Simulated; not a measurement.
# How the atoms of GaP vibrate

GaP, trigonal, space group R3̄m (No. 166), with a = 3.794 Å and c = 18.875 Å. The arrows show how the atoms move in one of the vibrations at the zone centre; half a period later all arrows turn round. Modes computed with LDA by linear response (a plane-wave cutoff of 1088 eV and 9 × 9 × 9 k-points), at the computed lattice constants.

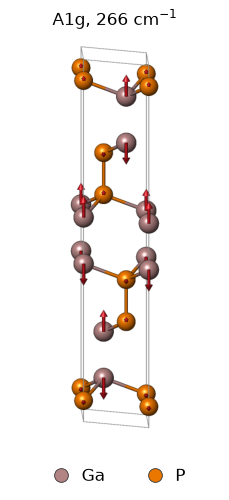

The A1g mode at 266 cm⁻¹: Ga has 98 % of the kinetic energy. It is seen in Raman scattering.

This is not the usual form of GaP, which has the space group F4̄3m.

Cost of the run (DFPT phonons and Raman tensors, LDA, GaP, 4 atoms, k-mesh 9×9×9, cutoff 1088.5 eV): 57 min of wall time on 4 threads of Arm Neoverse N1, shared host.
